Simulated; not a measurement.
# AlGaN2: an energy map of one atom

Aim: for AlGaN2, map the energy of atom 3 (N) over a plane.

Computed with an electronic-structure code (DFT LDA, scalar-relativistic, plane waves, PAW, unless a step's input says otherwise).

1 further run of the same task is left out (set aside as unsound or not needed). Runs told in other sessions of the task aren't counted.

## (1) The system as given

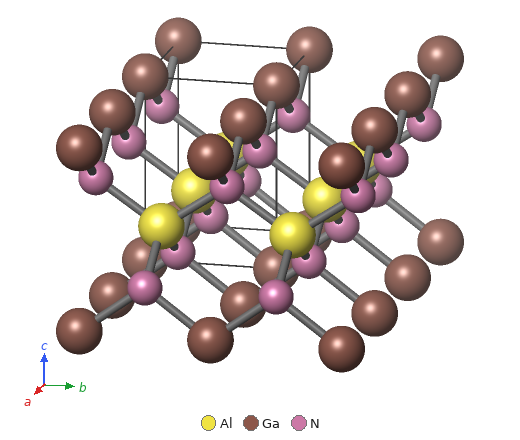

The starting structure, seen slightly off an axis (aluminium yellow, gallium brown, nitrogen pink). 3×2×1 cells are drawn. Atoms on the faces are drawn again on the opposite ones.

Coordinates:

```xyz
4
Lattice="3.1153 0.0000 0.0000 0.0000 3.1153 0.0000 0.0000 0.0000 4.3843" Properties=species:S:1:pos:R:3 pbc="T T T"
Al    1.5576    1.5576    2.1922
Ga    0.0000    0.0000    0.0000
N     1.5576    0.0000    3.2446
N     0.0000    1.5576    1.1397
```

It goes back to an entry of the Materials Project, which need not be the stable form.

This cell was relaxed beforehand with the same method: volume 10.64 Å³/atom, gap on the mesh 3.05 eV.

## (2) The reference cell

Reference values: F = -4971.8918 eV; pressure -0.01 GPa; largest force 0.001 eV/Å; gap on the mesh 3.05 eV. It was computed beforehand with the settings of the runs below.

## (3) Setting up an energy map of one atom

Atom 3 (N) is moved by p along (0.000, 1.000, 0.000) and q along (0.000, 0.000, 1.000) (Å), all else fixed; its images in the other cells move with it. Points alike by symmetry are run once.

## (4) At p = -0.200, q = -0.200

input.yaml reads:

```yaml
crystal:
  lattice:
    - [3.1152864692, 0.0, 0.0]
    - [0.0, 3.1152864692, 0.0]
    - [0.0, 0.0, 4.3843301683]
  atoms:
    - { symbol: Al, position: [0.5, 0.5, 0.5] }
    - { symbol: Ga, position: [0.0, 0.0, 0.0] }
    - { symbol: "N", position: [0.5, -0.0641995534, 0.6944343222] }
    - { symbol: "N", position: [0.0, 0.5, 0.2599486754] }
basis:
  ecutwfc: 420
kpoints:
  mp_grid: { grid: [8, 8, 6] }
hamiltonian:
  xc: lda
scf:
  occupations: { method: gaussian, width: 0.05 }
output:
  forces: true
  stress: true
  eigenvalues: true
  write_density: true
  write_potential: true
  elf: true
  volumetric_format: npy
```

Run with:

```sh
$ dft run input.yaml --threads 2 --pin off --max-ram 5120MiB --backend cpu --events-out ev --progress --plain --runs-dir out
```

What it wrote, shortened:

```text
Warning: RAYON_NUM_THREADS=2 ignored (pool sized by the plan → 2); use --threads N
[...]
Pseudopotentials: kind: paw
Pseudopotential: Al, paw, valence charge 3, recommended cutoff 420 eV (normal), Al.paw
Pseudopotential: Ga, paw, valence charge 13, recommended cutoff 420 eV (normal), Ga.paw
Pseudopotential: N, paw, valence charge 5, recommended cutoff 420 eV (normal), N.paw
Functional definition: SPW92
[...]
Crystal: 4 atoms, lattice volume = 42.550 Å³
Basis set: ecut = 420 eV, 847 PW (Γ)
Bands: 17, of which v1, the nominal top of the filled ones, is band 13 counted from 1 (12 counted from 0)
Symmetry: 2 space group operations
Space group: Pm (ITA 6), of the structure as read, at distance tolerance 3.5e-5 Å
k-points: 130 of 384 (time reversal used)
[...]
SCF iter   1: F=—  HF=-4970.841529 eV  |F-HF|=—  |Δ(HF+E_count)|=         —  Δρ=1.19e-2  dr2=6.05e-2  ethr=1.77e-3  ⟨swp⟩=5.3  Hψ=11205  notcnv=0
[...]
SCF iter   6: F=-4970.823687 eV  HF=-4970.823687 eV  |F-HF|=1.82e-8  |Δ(HF+E_count)|=   2.23e-8  Δρ=6.43e-6  dr2=2.35e-8  ethr=3.85e-10  ⟨swp⟩=8.1  Hψ=15216  notcnv=0
[...]
SCF converged after 6 iterations
Free energy (F): -4970.823687 eV
[...]
E sigma→0 (E₀):  -4970.823687 eV
Fermi energy:    9.879304 eV
[...]
--- Forces (eV/Å), atoms counted from 1 ---
  atom   1  Al     0.00000000    -6.08760906    -3.49271332
  atom   2  Ga     0.00000000    -0.52351464    -1.07561422
  atom   3  N      0.00000000     7.10019743     5.72756158
  atom   4  N      0.00000000    -0.48904340    -1.15923142
[...]
--- Stress (GPa, compression-positive) ---
       -3.064427       0.000000       0.000000
        0.000000      21.832083      16.835309
        0.000000      16.835304       4.248882
  P = ⅓ Tr σ = 7.6722 GPa (76.722 kbar)
--- Band table (eV; the first three rows and the last of 130) ---
  k-point 0: bands = ["-7.1659", "-5.6995", "-4.9629", "-4.9084", "-4.9065", "-4.7932", "-3.4357", "2.5956", "5.8467", "6.0557", "7.7116", "8.0545", "8.5639", "11.1947", "12.4097", "15.9930", "19.1142"]
[...]
```

It took 3.4 s on 2 threads of Intel Xeon Platinum 8375C at 2.90GHz (Ice Lake), shared host; peak memory 0.46 GiB.

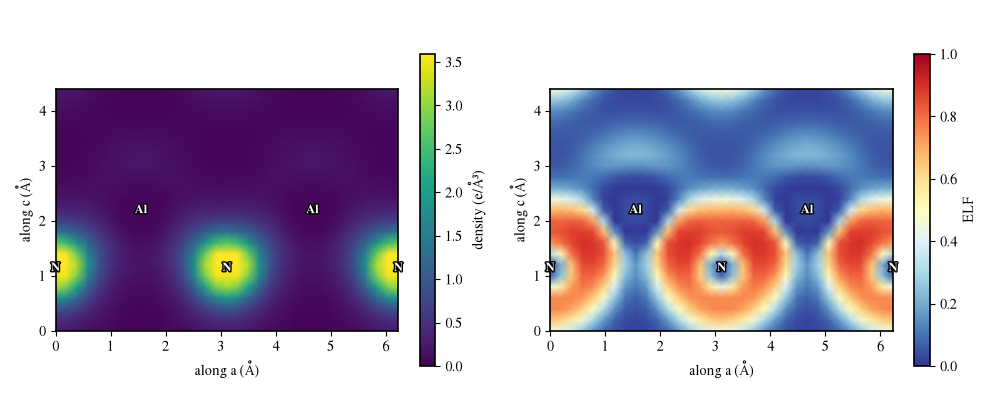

Density (left) and ELF (right) in a lattice plane of the grid's cell (edges 3.12 and 4.38 Å, at 0.500 of the third edge), which holds Al and N. Only atoms in the plane are labelled. Both are smooth fields of the valence electrons: close to the nuclei they are not physical.

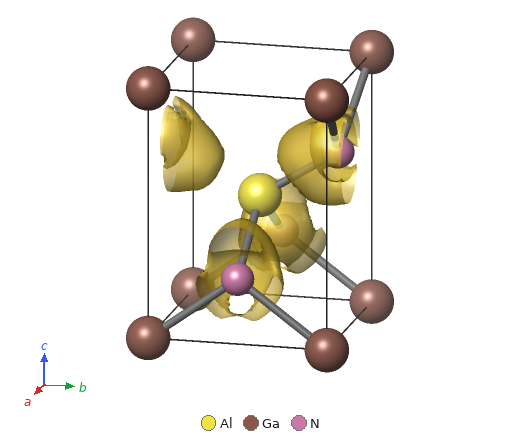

Surface of ELF = 0.78, drawn in one cell.

The highest ELF values outside the cores: 0.90 on the N–Al line, 0.7 Å from N; 0.84 on the N–Ga line, 0.7 Å from N; 0.82 in the shell around N, 0.7 Å from N.

## (5) Point p = -0.200, q = 0.000

Changes to input.yaml since step 4:

```diff
@@ -8,3 +8,3 @@
     - { symbol: Ga, position: [0.0, 0.0, 0.0] }
-    - { symbol: "N", position: [0.5, -0.0641995534, 0.6944343222] }
+    - { symbol: "N", position: [0.5, -0.0641995534, 0.7400513246] }
     - { symbol: "N", position: [0.0, 0.5, 0.2599486754] }
@@ -22,5 +22 @@
   eigenvalues: true
-  write_density: true
-  write_potential: true
-  elf: true
-  volumetric_format: npy
```

Run with:

```sh
$ dft run input.yaml --threads 2 --pin off --max-ram 5120MiB --backend cpu --events-out ev --progress --plain --runs-dir out
```

What it wrote, shortened:

```text
[...]
SCF converged after 6 iterations
Free energy (F): -4971.531756 eV
[...]
E sigma→0 (E₀):  -4971.531756 eV
Fermi energy:    9.914232 eV
[...]
--- Forces (eV/Å), atoms counted from 1 ---
  atom   1  Al     0.00000000    -2.86875884    -1.15683563
  atom   2  Ga     0.00000000    -0.36442070    -0.13187488
  atom   3  N      0.00000000     3.71331592     1.29901151
  atom   4  N      0.00000000    -0.48010198    -0.01029770
[...]
--- Stress (GPa, compression-positive) ---
       -0.825979       0.000000       0.000000
        0.000000       4.618731       8.608208
        0.000000       8.608207       4.341819
  P = ⅓ Tr σ = 2.7115 GPa (27.115 kbar)
--- Band table (eV; the first three rows and the last of 130) ---
  k-point 0: bands = ["-7.1442", "-5.7211", "-4.7425", "-4.7352", "-4.6965", "-4.5279", "-3.2287", "2.7107", "6.0044", "6.0877", "8.0980", "8.3740", "8.4071", "11.4214", "11.9558", "15.9790", "19.2455"]
[...]
```

It took 2.7 s on 2 threads of Intel Xeon Platinum 8375C at 2.90GHz (Ice Lake), shared host; peak memory 0.44 GiB.

## (6) Point p = -0.200, q = 0.200

Changes to input.yaml since step 5:

```diff
@@ -8,3 +8,3 @@
     - { symbol: Ga, position: [0.0, 0.0, 0.0] }
-    - { symbol: "N", position: [0.5, -0.0641995534, 0.7400513246] }
+    - { symbol: "N", position: [0.5, -0.0641995534, 0.785668327] }
     - { symbol: "N", position: [0.0, 0.5, 0.2599486754] }
```

Run with:

```sh
$ dft run input.yaml --threads 2 --pin off --max-ram 5120MiB --backend cpu --events-out ev --progress --plain --runs-dir out
```

What it wrote, shortened:

```text
[...]
SCF converged after 6 iterations
Free energy (F): -4971.346210 eV
[...]
E sigma→0 (E₀):  -4971.346210 eV
Fermi energy:    10.144980 eV
[...]
--- Forces (eV/Å), atoms counted from 1 ---
  atom   1  Al     0.00000000    -1.04666434     0.52437707
  atom   2  Ga     0.00000000    -0.01307298     1.38851892
  atom   3  N      0.00000000     1.56982034    -3.08932627
  atom   4  N      0.00000000    -0.51004894     1.17645367
[...]
--- Stress (GPa, compression-positive) ---
        9.742355       0.000000       0.000000
        0.000000      -1.120035       2.728514
        0.000000       2.728514       3.655751
  P = ⅓ Tr σ = 4.0927 GPa (40.927 kbar)
--- Band table (eV; the first three rows and the last of 130) ---
  k-point 0: bands = ["-7.2259", "-5.8076", "-4.6531", "-4.5648", "-4.5424", "-4.3105", "-2.9142", "2.8868", "5.8719", "6.2477", "8.2930", "8.3840", "8.7961", "11.4938", "11.7051", "16.0075", "19.2281"]
[...]
```

Run time: 2.6 s. Hardware: 2 threads of Intel Xeon Platinum 8375C at 2.90GHz (Ice Lake), shared host; peak memory 0.45 GiB.

## (7) p = 0.000, q = -0.200

Changes to input.yaml since step 6:

```diff
@@ -8,3 +8,3 @@
     - { symbol: Ga, position: [0.0, 0.0, 0.0] }
-    - { symbol: "N", position: [0.5, -0.0641995534, 0.785668327] }
+    - { symbol: "N", position: [0.5, 0.0, 0.6944343222] }
     - { symbol: "N", position: [0.0, 0.5, 0.2599486754] }
```

Run with:

```sh
$ dft run input.yaml --threads 2 --pin off --max-ram 5120MiB --backend cpu --events-out ev --progress --plain --runs-dir out
```

What it wrote, shortened:

```text
Warning: RAYON_NUM_THREADS=2 ignored (pool sized by the plan → 2); use --threads N
[...]
Pseudopotentials: kind: paw
Pseudopotential: Al, paw, valence charge 3, recommended cutoff 420 eV (normal), Al.paw
Pseudopotential: Ga, paw, valence charge 13, recommended cutoff 420 eV (normal), Ga.paw
Pseudopotential: N, paw, valence charge 5, recommended cutoff 420 eV (normal), N.paw
Functional definition: SPW92
[...]
Crystal: 4 atoms, lattice volume = 42.550 Å³
Basis set: ecut = 420 eV, 847 PW (Γ)
Bands: 17, of which v1, the nominal top of the filled ones, is band 13 counted from 1 (12 counted from 0)
Symmetry: 4 space group operations
Space group: Pmm2 (ITA 25), of the structure as read, at distance tolerance 3.5e-5 Å
k-points: 100 of 384 (time reversal used)
[...]
SCF iter   1: F=—  HF=-4971.526273 eV  |F-HF|=—  |Δ(HF+E_count)|=         —  Δρ=1.18e-2  dr2=5.92e-2  ethr=1.77e-3  ⟨swp⟩=5.3  Hψ=8507  notcnv=0
[...]
SCF iter   6: F=-4971.508747 eV  HF=-4971.508747 eV  |F-HF|=1.87e-8  |Δ(HF+E_count)|=   2.48e-8  Δρ=6.04e-6  dr2=2.25e-8  ethr=3.85e-10  ⟨swp⟩=5.0  Hψ=7994  notcnv=0
[...]
SCF converged after 6 iterations
Free energy (F): -4971.508747 eV
[...]
E sigma→0 (E₀):  -4971.508747 eV
Fermi energy:    9.911426 eV
[...]
--- Forces (eV/Å), atoms counted from 1 ---
  atom   1  Al     0.00000000     0.00000000    -1.59603793
  atom   2  Ga     0.00000000     0.00000000    -1.01220079
  atom   3  N      0.00000000     0.00000000     3.75042717
  atom   4  N      0.00000000     0.00000000    -1.14217726
[...]
--- Stress (GPa, compression-positive) ---
       -2.622673       0.000000       0.000000
        0.000000      12.160924       0.000000
        0.000000       0.000000      -1.832769
  P = ⅓ Tr σ = 2.5685 GPa (25.685 kbar)
--- Band table (eV; the first three rows and the last of 100) ---
  k-point 0: bands = ["-7.1473", "-5.6890", "-4.9192", "-4.8662", "-4.8623", "-4.7461", "-3.3883", "2.6396", "5.7517", "6.0819", "7.7294", "8.1685", "8.5996", "11.2232", "12.3838", "16.0287", "19.1883"]
[...]
```

It took 2 s on 2 threads of Intel Xeon Platinum 8375C at 2.90GHz (Ice Lake), shared host; peak memory 0.42 GiB.

## (8) Point p = 0.000, q = 0.200

Changes to input.yaml since step 7:

```diff
@@ -8,3 +8,3 @@
     - { symbol: Ga, position: [0.0, 0.0, 0.0] }
-    - { symbol: "N", position: [0.5, 0.0, 0.6944343222] }
+    - { symbol: "N", position: [0.5, 0.0, 0.785668327] }
     - { symbol: "N", position: [0.0, 0.5, 0.2599486754] }
@@ -22 +22,5 @@
   eigenvalues: true
+  write_density: true
+  write_potential: true
+  elf: true
+  volumetric_format: npy
```

Run with:

```sh
$ dft run input.yaml --threads 2 --pin off --max-ram 5120MiB --backend cpu --events-out ev --progress --plain --runs-dir out
```

What it wrote, shortened:

```text
Warning: RAYON_NUM_THREADS=2 ignored (pool sized by the plan → 2); use --threads N
[...]
Pseudopotentials: kind: paw
Pseudopotential: Al, paw, valence charge 3, recommended cutoff 420 eV (normal), Al.paw
Pseudopotential: Ga, paw, valence charge 13, recommended cutoff 420 eV (normal), Ga.paw
Pseudopotential: N, paw, valence charge 5, recommended cutoff 420 eV (normal), N.paw
Functional definition: SPW92
[...]
Crystal: 4 atoms, lattice volume = 42.550 Å³
Basis set: ecut = 420 eV, 847 PW (Γ)
Bands: 17, of which v1, the nominal top of the filled ones, is band 13 counted from 1 (12 counted from 0)
Symmetry: 4 space group operations
Space group: Pmm2 (ITA 25), of the structure as read, at distance tolerance 3.5e-5 Å
k-points: 100 of 384 (time reversal used)
[...]
SCF iter   1: F=—  HF=-4971.511507 eV  |F-HF|=—  |Δ(HF+E_count)|=         —  Δρ=1.07e-2  dr2=4.74e-2  ethr=1.77e-3  ⟨swp⟩=5.2  Hψ=8447  notcnv=0
[...]
SCF iter   6: F=-4971.496904 eV  HF=-4971.496904 eV  |F-HF|=3.38e-9  |Δ(HF+E_count)|=   2.27e-8  Δρ=3.45e-6  dr2=5.60e-9  ethr=3.85e-10  ⟨swp⟩=8.0  Hψ=11208  notcnv=0
[...]
SCF converged after 6 iterations
Free energy (F): -4971.496904 eV
[...]
E sigma→0 (E₀):  -4971.496904 eV
Fermi energy:    10.141620 eV
[...]
--- Forces (eV/Å), atoms counted from 1 ---
  atom   1  Al     0.00000000     0.00000000     1.13063599
  atom   2  Ga     0.00000000     0.00000000     1.60858331
  atom   3  N      0.00000000     0.00000000    -3.92214215
  atom   4  N      0.00000000     0.00000000     1.18294183
[...]
--- Stress (GPa, compression-positive) ---
       11.386692       0.000000       0.000000
        0.000000      -3.248713       0.000000
        0.000000       0.000000       1.189009
  P = ⅓ Tr σ = 3.1090 GPa (31.090 kbar)
--- Band table (eV; the first three rows and the last of 100) ---
  k-point 0: bands = ["-7.2322", "-5.8267", "-4.6446", "-4.5413", "-4.5182", "-4.2769", "-2.8588", "2.9223", "5.8636", "6.1780", "8.2832", "8.5840", "8.7353", "11.5480", "11.6910", "16.0041", "19.7625"]
[...]
```

Run time: 2.5 s. Hardware: 2 threads of Intel Xeon Platinum 8375C at 2.90GHz (Ice Lake), shared host; peak memory 0.44 GiB.

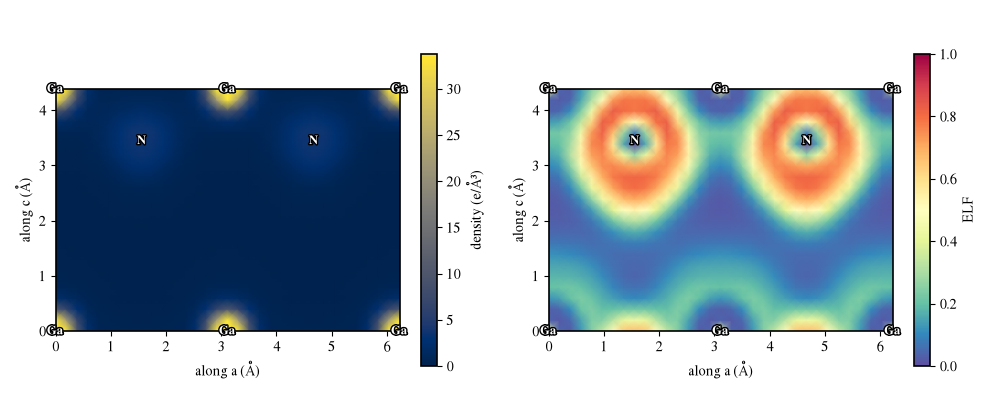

Density (left) and ELF (right) in a lattice plane of the grid's cell (edges 3.12 and 4.38 Å, at 0.000 of the third edge), which holds Ga and N. Only atoms in the plane are labelled; the density scale stops at 33.77 e/Å³. Both are smooth fields of the valence electrons: close to the nuclei they are not physical.

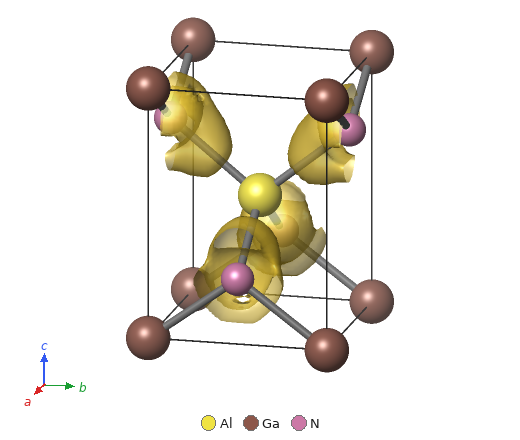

Surface of ELF = 0.78, drawn in one cell.

The highest ELF values outside the cores: 0.90 on the N–Al line, 0.7 Å from N; 0.84 in the shell around N, 0.7 Å from N.

## (9) p = -0.200, q = -0.100

Changes to input.yaml since step 8:

```diff
@@ -8,3 +8,3 @@
     - { symbol: Ga, position: [0.0, 0.0, 0.0] }
-    - { symbol: "N", position: [0.5, 0.0, 0.785668327] }
+    - { symbol: "N", position: [0.5, -0.0641995534, 0.7172428234] }
     - { symbol: "N", position: [0.0, 0.5, 0.2599486754] }
@@ -22,5 +22 @@
   eigenvalues: true
-  write_density: true
-  write_potential: true
-  elf: true
-  volumetric_format: npy
```

Run with:

```sh
$ dft run input.yaml --threads 2 --pin off --max-ram 5120MiB --backend cpu --events-out ev --progress --plain --runs-dir out
```

What it wrote, shortened:

```text
[...]
SCF converged after 6 iterations
Free energy (F): -4971.288840 eV
[...]
E sigma→0 (E₀):  -4971.288840 eV
Fermi energy:    9.903375 eV
[...]
--- Forces (eV/Å), atoms counted from 1 ---
  atom   1  Al     0.00000000    -4.27730157    -2.27350539
  atom   2  Ga     0.00000000    -0.46500327    -0.68953398
  atom   3  N      0.00000000     5.22222857     3.55356231
  atom   4  N      0.00000000    -0.47989687    -0.59051975
[...]
--- Stress (GPa, compression-positive) ---
       -2.822490       0.000000       0.000000
        0.000000      11.614950      12.519954
        0.000000      12.519952       4.449492
  P = ⅓ Tr σ = 4.4140 GPa (44.140 kbar)
--- Band table (eV; the first three rows and the last of 130) ---
  k-point 0: bands = ["-7.1459", "-5.7014", "-4.8495", "-4.8126", "-4.7959", "-4.6577", "-3.3476", "2.6447", "5.9744", "6.0395", "7.9260", "8.1838", "8.4799", "11.3269", "12.1613", "15.9796", "19.2193"]
[...]
```

Wall time 2.6 s (2 threads of Intel Xeon Platinum 8375C at 2.90GHz (Ice Lake), shared host); peak memory 0.45 GiB.

## (10) At p = -0.200, q = 0.100

Changes to input.yaml since step 9:

```diff
@@ -8,3 +8,3 @@
     - { symbol: Ga, position: [0.0, 0.0, 0.0] }
-    - { symbol: "N", position: [0.5, -0.0641995534, 0.7172428234] }
+    - { symbol: "N", position: [0.5, -0.0641995534, 0.7628598258] }
     - { symbol: "N", position: [0.0, 0.5, 0.2599486754] }
```

Run with:

```sh
$ dft run input.yaml --threads 2 --pin off --max-ram 5120MiB --backend cpu --events-out ev --progress --plain --runs-dir out
```

What it wrote, shortened:

```text
Warning: RAYON_NUM_THREADS=2 ignored (pool sized by the plan → 2); use --threads N
[...]
Pseudopotentials: kind: paw
Pseudopotential: Al, paw, valence charge 3, recommended cutoff 420 eV (normal), Al.paw
Pseudopotential: Ga, paw, valence charge 13, recommended cutoff 420 eV (normal), Ga.paw
Pseudopotential: N, paw, valence charge 5, recommended cutoff 420 eV (normal), N.paw
Functional definition: SPW92
[...]
Crystal: 4 atoms, lattice volume = 42.550 Å³
Basis set: ecut = 420 eV, 847 PW (Γ)
Bands: 17, of which v1, the nominal top of the filled ones, is band 13 counted from 1 (12 counted from 0)
Symmetry: 2 space group operations
Space group: Pm (ITA 6), of the structure as read, at distance tolerance 3.5e-5 Å
k-points: 130 of 384 (time reversal used)
[...]
SCF iter   1: F=—  HF=-4971.565027 eV  |F-HF|=—  |Δ(HF+E_count)|=         —  Δρ=1.12e-2  dr2=5.23e-2  ethr=1.77e-3  ⟨swp⟩=5.3  Hψ=11045  notcnv=0
[...]
SCF iter   6: F=-4971.549050 eV  HF=-4971.549050 eV  |F-HF|=3.45e-9  |Δ(HF+E_count)|=   3.07e-8  Δρ=3.68e-6  dr2=5.71e-9  ethr=3.85e-10  ⟨swp⟩=5.0  Hψ=10310  notcnv=0
[...]
SCF converged after 6 iterations
Free energy (F): -4971.549050 eV
[...]
E sigma→0 (E₀):  -4971.549050 eV
Fermi energy:    10.033849 eV
[...]
--- Forces (eV/Å), atoms counted from 1 ---
  atom   1  Al     0.00000000    -1.81185501    -0.21118089
  atom   2  Ga     0.00000000    -0.21511976     0.57590734
  atom   3  N      0.00000000     2.51718791    -0.94407596
  atom   4  N      0.00000000    -0.49017598     0.57935596
[...]
--- Stress (GPa, compression-positive) ---
        3.268583       0.000000       0.000000
        0.000000       0.512039       5.319613
        0.000000       5.319613       4.061040
  P = ⅓ Tr σ = 2.6139 GPa (26.139 kbar)
--- Band table (eV; the first three rows and the last of 130) ---
  k-point 0: bands = ["-7.1680", "-5.7579", "-4.6813", "-4.6464", "-4.6116", "-4.4101", "-3.0827", "2.7925", "5.9490", "6.1799", "8.2460", "8.3450", "8.5902", "11.4775", "11.8002", "15.9892", "19.2458"]
[...]
```

Run time: 2.8 s. Hardware: 2 threads of Intel Xeon Platinum 8375C at 2.90GHz (Ice Lake), shared host; peak memory 0.45 GiB.

## (11) Point p = -0.100, q = -0.200

Changes to input.yaml since step 10:

```diff
@@ -8,3 +8,3 @@
     - { symbol: Ga, position: [0.0, 0.0, 0.0] }
-    - { symbol: "N", position: [0.5, -0.0641995534, 0.7628598258] }
+    - { symbol: "N", position: [0.5, -0.0320997767, 0.6944343222] }
     - { symbol: "N", position: [0.0, 0.5, 0.2599486754] }
```

Run with:

```sh
$ dft run input.yaml --threads 2 --pin off --max-ram 5120MiB --backend cpu --events-out ev --progress --plain --runs-dir out
```

What it wrote, shortened:

```text
[...]
SCF converged after 6 iterations
Free energy (F): -4971.342144 eV
[...]
E sigma→0 (E₀):  -4971.342144 eV
Fermi energy:    9.903490 eV
[...]
--- Forces (eV/Å), atoms counted from 1 ---
  atom   1  Al     0.00000000    -2.85418030    -2.05096726
  atom   2  Ga     0.00000000    -0.26455088    -1.02879414
  atom   3  N      0.00000000     3.36302807     4.22634104
  atom   4  N      0.00000000    -0.24428163    -1.14657178
[...]
--- Stress (GPa, compression-positive) ---
       -2.734005       0.000000       0.000000
        0.000000      14.580386       7.738832
        0.000000       7.738830      -0.380218
  P = ⅓ Tr σ = 3.8221 GPa (38.221 kbar)
--- Band table (eV; the first three rows and the last of 130) ---
  k-point 0: bands = ["-7.1523", "-5.6919", "-4.9304", "-4.8770", "-4.8736", "-4.7582", "-3.4008", "2.6274", "5.7762", "6.0753", "7.7247", "8.1393", "8.5908", "11.2162", "12.3904", "16.0198", "19.1693"]
[...]
```

Wall time 2.8 s (2 threads of Intel Xeon Platinum 8375C at 2.90GHz (Ice Lake), shared host); peak memory 0.45 GiB.

(Part 1 of 2 ends here.)
